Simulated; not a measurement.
# Charge state 0 of Cu_B in B (R-3m), part 2 of 2

One charge state (0) of a substitutional impurity in B (R-3m), run in a cell of 96 host atoms with 1 B taken out and 1 Cu put in.

Plane-wave PAW DFT, PBEsol; relaxation and single points of a defect supercell.

So far: The starting structure; Relaxing the atoms, PBEsol.

## 3. Levels and charges at this geometry

Level of this step: plane-wave PAW DFT, PBEsol; single point of a neutral defect supercell on the structure relaxed with PBEsol.

Defect states can disperse in a cell of this size, so the energy is taken again at a 2×2×2 shifted mesh, on the relaxed structure. This run also reports how far each state near the gap is spread, and the spin density at the nuclei.

The sampling is now a 2×2×2 shifted mesh.

Contents of q0_M2.point/input.yaml:

```yaml
crystal:
  checkpoint: "../q0_M2.relax.run"
  host: checkpoint
basis:
  ecutwfc: 420
  xc_grid: 2
hamiltonian:
  xc: pbesol
kpoints:
  mp_grid: { grid: [2, 2, 2], shift: [0.5, 0.5, 0.5] }
magnetization:
  spin_polarized: true
  initial_magnetization: 2
  spin_locking: { lock_magnetization: hard }
scf:
  occupations: { method: fermi_dirac, width: 0.01 }
  max_iter: 100
output:
  forces: true
  eigenvalues: true
  charged_corrections:
    epsilon: [10.4, 10.4, 7.74]
    static_epsilon: [10.57, 10.57, 7.78]
    defect_position: [0.610283, 0.610283, 0.315817]
  eigenstates: { localisation: true }
  populations: true
  efg: {}
  band_densities: [{ bands: [v1, v1] }, { bands: [c1, c1] }]
  write_density: true
  write_potential: true
  volumetric_format: npy
checkpoint:
  read: "../q0_M2.relax.run"
  write: "../q0_M2.point.run"
  compress: false
  write_wavefunctions: false
  write_every: 100000
```

On the command line:

```bash
$ dft run input.yaml --threads 4 --pin off --max-ram 6594MiB --backend cpu --events-out ev --progress --plain --runs-dir out
```

Numbers of over 12 decimals in the logs are rounded to 6 here.

Output:

```text
[...]
crystal.checkpoint: the structure is that of <dir>, a `relax` run, at its step 9: its result, under pbesol at a charge of 0 e; 96 atoms read, 0 with a starting moment; crystal.structure_sha256 for this input is
[...]
Crystal: 96 atoms, lattice volume = 686.459 Å³
Basis set: ecut = 420 eV, 13449 PW (Γ), exchange–correlation on 144×144×144 points (8 copies of the dense FFT grid, shifted against one another)
Bands: 249, of which v1, the nominal top of the filled ones, is band 152 counted from 1 (151 counted from 0)
Symmetry: 1 space group operations
[...]
k-points: 4 of 8 (time reversal used)
[...]
Starting moments: Σ|m| = 2 μB on 96 of 96 sites; this step starts from the density that it was given
[...]
SCF iter   9: F=-21089.160810 eV  HF=-21089.160810 eV  |F-HF|=2.11e-9  |Δ(HF+E_count)|=   4.23e-8  Δρ=3.53e-7 (↑3.37e-7 ↓3.53e-7)  dr2=6.69e-9  dr2_m=3.47e-11  M=2.000 μB ∫|m|=2.038 μB  ethr=3.29e-11  ⟨swp⟩=16.0  Hψ=16070  notcnv=0
SCF 1 converged in 9 iterations: F = -21089.160810 eV  dr2 = 6.69e-9
[...]
SCF converged after 9 iterations
Stability checked in part: among states of this total moment the steps that led to this state did not find it unstable. No probe was made; neither looks for a lower state of another moment (fixed_total_moment; see scf.lower_state_search)
Magnetization: 2.0000 μB (153.0000 up, 151.0000 down)
Absolute magnetization: 2.0440 μB (∫|ρ↑−ρ↓|, with the PAW one-centre terms)
[...]
Per-site moments (μB) at R_I (Å): [(0.00669563, 0.690845), (0.00133284, 0.691238), (0.00667232, 0.690840), [... 93 left out ...]
Free energy (F): -21089.160810 eV
[...]
Internal energy: -21089.160804 eV  (E = F + TS)
E sigma→0 (E₀):  -21089.160807 eV
Entropy (-TS):   -0.000006 eV (-0.000 meV/atom)
Fermi energy:    9.659104 (↑ 10.443061, ↓ 9.214563) eV
[...]
--- Forces (eV/Å), atoms counted from 1 ---
  atom   1  B     -0.11375058     0.08982395    -0.19051913
  atom   2  B      0.00071552    -0.10176204    -0.27326691
  [... 26 atoms left out ...]
  atom  29  B      0.28120933    -0.07870465     0.19620687
  [... 5 atoms left out ...]
  atom  35  B      0.01820490     0.14320415    -0.07819045
  atom  36  B     -0.12104552    -0.11232132    -0.04599210
  [... 15 atoms left out ...]
  atom  52  B     -0.28073911    -0.07658261     0.19581916
  [... 5 atoms left out ...]
  atom  58  B     -0.02130951     0.13795619    -0.07833141
  [... 1 atom left out ...]
  atom  60  B      0.12731533    -0.11397451    -0.04808900
  [... 13 atoms left out ...]
  atom  74  B      0.00240089     0.03718907    -0.25518469
  [... 4 atoms left out ...]
  atom  79  B      0.07205402     0.20775231    -0.05873123
  atom  80  Cu    -0.00168269    -0.03804683     0.16415575
  atom  81  B     -0.07071802     0.20836822    -0.05884000
  [... 15 atoms left out ...]
  max |Σ_I F_I| component: 2.51e-6 eV/Å
--- PAW observables at the nuclei: V_zz in 10²¹ V/m², potentials from the cell's mean, atoms counted from 1 ---
  [... 56 lines on atoms farther from the defect left out ...]
  atom  29  B  V_zz =    -1.365543   η = 0.1821   by run symmetry: allowed
            electrostatic potential = -326.791477 V   contact ρ = 481.904373 e/Å³   contact ρ_s (e/Å³): all electrons +0.001257, valence +0.084412
  [... 10 lines on atoms farther from the defect left out ...]
  atom  35  B  V_zz =    +0.493057   η = 0.7655   by run symmetry: allowed
[...]
atom  36  B  V_zz =    -0.843788   η = 0.8820   by run symmetry: allowed
[...]
atom  52  B  V_zz =    -1.366044   η = 0.1809   by run symmetry: allowed
[...]
atom  58  B  V_zz =    +0.488832   η = 0.7638   by run symmetry: allowed
[...]
atom  60  B  V_zz =    -0.844510   η = 0.8796   by run symmetry: allowed
[...]
atom  74  B  V_zz =    -1.620138   η = 0.2162   by run symmetry: allowed
[...]
atom  79  B  V_zz =    +0.515835   η = 0.5976   by run symmetry: allowed
[...]
atom  80  Cu V_zz =   -10.251145   η = 0.0633   by run symmetry: allowed
[...]
atom  81  B  V_zz =    +0.515688   η = 0.6014   by run symmetry: allowed
[...]
--- Band table (eV; the first three rows and the last of 8) ---
[...]
[... further k-points left out ...]
--- Löwdin populations: 96 sites ---
  site symbol       q [e]    m [muB]
     0      B      3.0320     0.0150
     1      B      3.0340     0.0032
  [... 26 atoms left out ...]
    28      B      3.1471     0.1719
  [... 5 atoms left out ...]
    34      B      3.0669     0.1879
    35      B      2.9108     0.0095
  [... 15 atoms left out ...]
    51      B      3.1471     0.1720
  [... 5 atoms left out ...]
    57      B      3.0673     0.1881
  [... 1 atom left out ...]
    59      B      2.9109     0.0095
  [... 13 atoms left out ...]
    73      B      3.1113     0.1666
  [... 4 atoms left out ...]
    78      B      3.1491     0.0206
    79     Cu     17.8674     0.2019
    80      B      3.1491     0.0207
  [... 15 atoms left out ...]
  spilling = 0.005997 (of n_electrons = 304.000000)
--- Band densities, each state counted as filled ---
  window                                       electrons  max residual (eV)  cut levels
  bands: [v1, v1]                    1.000000 + 1.000000             3.7e-5           0
  bands: [c1, c1]                    1.000000 + 1.000000             4.1e-5           0
```

Elapsed: 1.9 min, on 4 threads of Arm Neoverse V2, shared host; peak memory 4 GiB; 7.6 min of CPU time.

Reading the cycles: dr2 is the Hartree energy of the density residual (eV), the measure of convergence; HF is the Harris–Foulkes estimate of the energy, which meets the free energy F at convergence.

Under PBEsol at a 2×2×2 shifted mesh the largest force component on this structure is 0.47 eV/Å, so it isn't at rest in these settings.

States next to the filling edge at the first k-point, on the run's own zero (eigenstates.tsv). The participation number counts the atoms that a state is spread over, of 96; bands count from 0.

```tsv
spin	band	energy (eV)	occupation	participation	largest share on	share
down	145	8.211	1.00	47.5	Cu80	0.05
down	146	8.313	1.00	55.5	B25	0.04
down	147	8.433	1.00	38.9	B78	0.06
down	148	8.565	1.00	40.7	B73	0.04
down	149	8.629	1.00	48.6	B4	0.04
down	150	9.124	1.00	37.3	B92	0.03
down	151	9.658	0.00	20.0	Cu80	0.15
down	152	10.178	0.00	31.6	Cu80	0.09
down	153	10.905	0.00	89.2	B32	0.02
down	154	10.958	0.00	79.6	B10	0.02
down	155	10.982	0.00	79.2	B84	0.02
up	147	8.396	1.00	36.1	B78	0.07
up	148	8.543	1.00	45.4	B42	0.03
up	149	8.570	1.00	55.7	B4	0.03
up	150	9.113	1.00	37.8	B92	0.03
up	151	9.411	1.00	20.8	Cu80	0.14
up	152	10.007	1.00	33.2	Cu80	0.08
up	153	10.880	0.00	89.4	B32	0.02
up	154	10.934	0.00	81.2	B10	0.02
up	155	10.960	0.00	82.4	B84	0.02
up	156	11.077	0.00	81.3	B20	0.02
up	157	11.163	0.00	70.4	B95	0.04
```

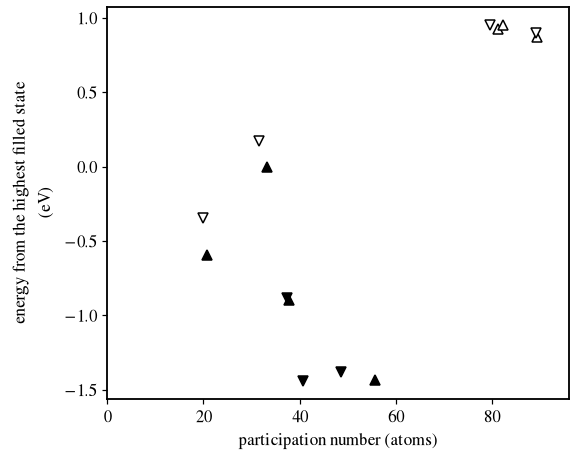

States next to the filling edge at the first k-point: energy against spread. Filled marks are occupied, open marks empty; triangles up and down are the spins.

Under PBEsol at the first k-point of a 2×2×2 shifted mesh, the highest filled state is spin up, spread over 33 of 96 atoms, and the lowest empty one, 0.35 eV below it, is spin down, spread over 20 of 96 atoms.

Valence electrons by atom (Löwdin), nearest atoms first, with the excess over far atoms of the same element, which can also hold differences between inequivalent host sites (the log counts sites from 0):

```tsv
atom	distance from the centre (Å)	electrons	excess
Cu80	0.29	17.867	-
B74	1.82	3.111	0.134
B35	1.88	3.067	0.090
B58	1.88	3.067	0.090
B29	1.95	3.147	0.170
B52	1.95	3.147	0.170
B79	2.11	3.149	0.172
B81	2.12	3.149	0.172
```

The largest moments in the atoms' spheres: Cu80 0.24, B58 0.08, B35 0.08, B52 0.06, B29 0.06, B74 0.06 μB.

Isotropic hyperfine couplings from the contact spin densities (Fermi contact term with core polarisation, no dipolar part), the largest:

```tsv
atom	isotope	distance from the centre (Å)	contact spin density (e/Å³)	A (MHz)
Cu80	63Cu	0.29	0.391	34.3
B86	11B	4.32	0.121	12.8
B35	11B	1.88	0.102	10.8
B58	11B	1.88	0.102	10.8
B6	11B	3.11	0.0960	10.2
B87	11B	3.07	0.0781	8.3
B85	11B	3.07	0.0780	8.3
B59	11B	3.59	0.0603	6.4
B34	11B	3.59	0.0597	6.3
B74	11B	1.82	0.0418	4.4
```

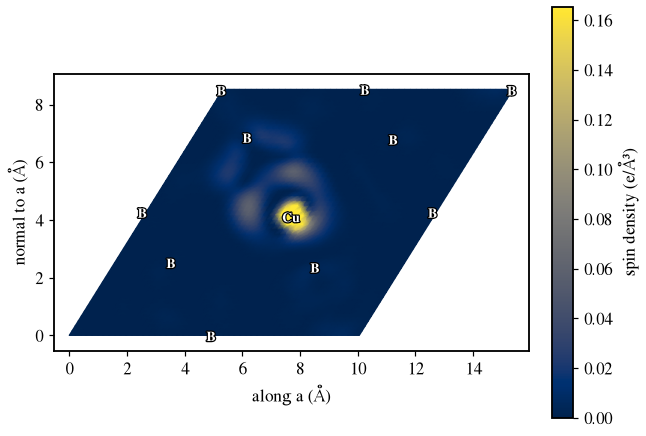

Spin density in the ac plane at fractional y = 0.611, through the centre, with atoms of B and Cu within 0.45 Å of it.

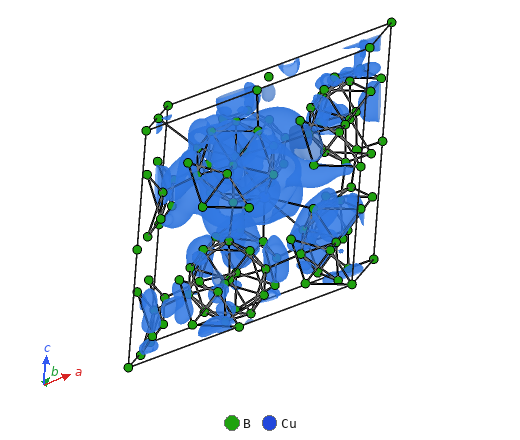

Surface of spin density = 0.0057 e/Å³, which holds about 70 % of the integral of its size. Bonds to atoms that aren't drawn are left out.

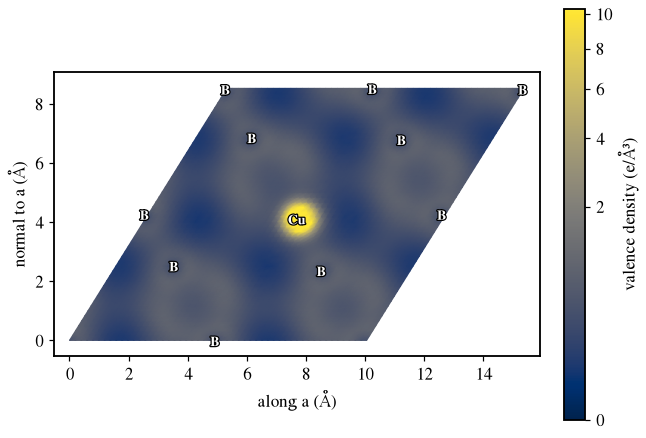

Valence density in the ac plane at fractional y = 0.611, through the centre, with atoms of B and Cu within 0.45 Å of it. It is the smooth field of the valence electrons, not physical close to the nuclei. The colour scale is stretched toward low values.

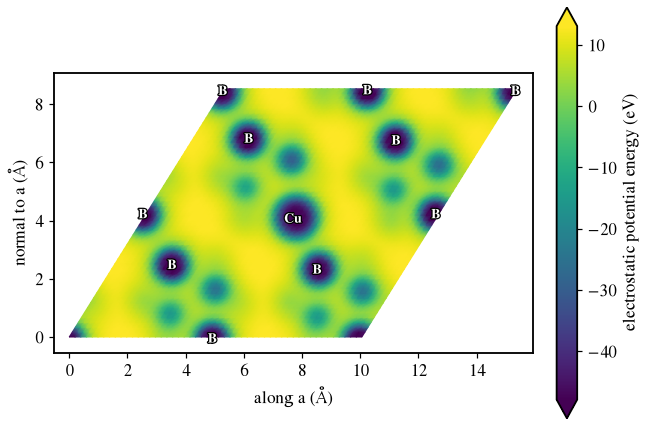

Electrostatic potential energy in the ac plane at fractional y = 0.611, through the centre, with atoms of B and Cu within 0.45 Å of it. With pseudopotentials it is smooth inside the atoms' cores, unlike the true potential.

From the caveats of place-levels on the PBEsol run of this state at a 2×2×2 shifted mesh, each cut to its opening words:

- charge 0 (2 μB): its sublattices stand up to 0.0084 Å off the host's, which by the two runs' forces adds about -0.08 eV to its energy against the host's, and moves the band [...]
- charge 0 (2 μB): its moments are held at its close (magnetization.spin_locking), by a field of 0.348 eV a Bohr magneton, and its energy and levels are of the state that this [...]

## 4. Summary of results

| Item | Value |
| --- | --- |
| charge | 0 |
| total moment | 2.00 μB, locked in the input |
| energy over the lowest state of this charge, uncorrected | 0.09 eV |
| energy gained in the first finished relaxation of this state as set up | 5.37 eV, from the randomly displaced start |
| largest displacement from the ideal sites | 0.29 Å |
| neighbours of Cu80 | B 1.94, B 1.94, B 2.01, B 2.01, B 2.06, B 2.06, B 2.09 Å |
| move of Cu80 off its site | 0.29 Å |
| highest filled state at the first k-point | spin up, spread over 33 of 96 atoms |
| lowest empty state at the first k-point | 0.35 eV below it, spin down, spread over 20 of 96 atoms |

In words: At charge 0 the cell relaxes by 5.37 eV from its start (a figure that depends in part on that start) in its first finished relaxation; after the last one (PBEsol) atoms stand up to 0.29 Å from the ideal sites; at the first k-point the highest filled state is spread over 33 of 96 atoms and the lowest empty one lies 0.35 eV below it. place-levels (PBEsol) holds charge 0 at 0 μB (lowest) and 2 μB (0.09 eV over the lowest). Another run of this charge, with another spin or start, lies 0.09 eV lower under PBEsol at a 2×2×2 shifted mesh, a margin that sampling or further relaxation can turn. The energy fell by 5.365 eV from the randomly displaced start; against the sites as typed, Cu80 ends farthest off, by 0.29 Å, once the mean shift is taken out. Limits: PBEsol makes the gap too small and tends to spread out bound carriers; force components of up to 0.47 eV/Å remain in a run at the final settings.

[Logs are printed without paths, hosts, clocks, repeated set-up lines and the standing remarks that a program may print on its own settings, such as how far it seeks lower states.]

[Hosts, paths, dates, database ids (printed as entryN), source tags and the programs' standing remarks are cut or masked in the printed files.]

[A defect's name tells the site on which it was built; relaxed atoms can leave that site.]

[For some hosts the program warned that the k-mesh of the response run may be too coarse for force constants and the static dielectric constant; such warnings are not shown here.]
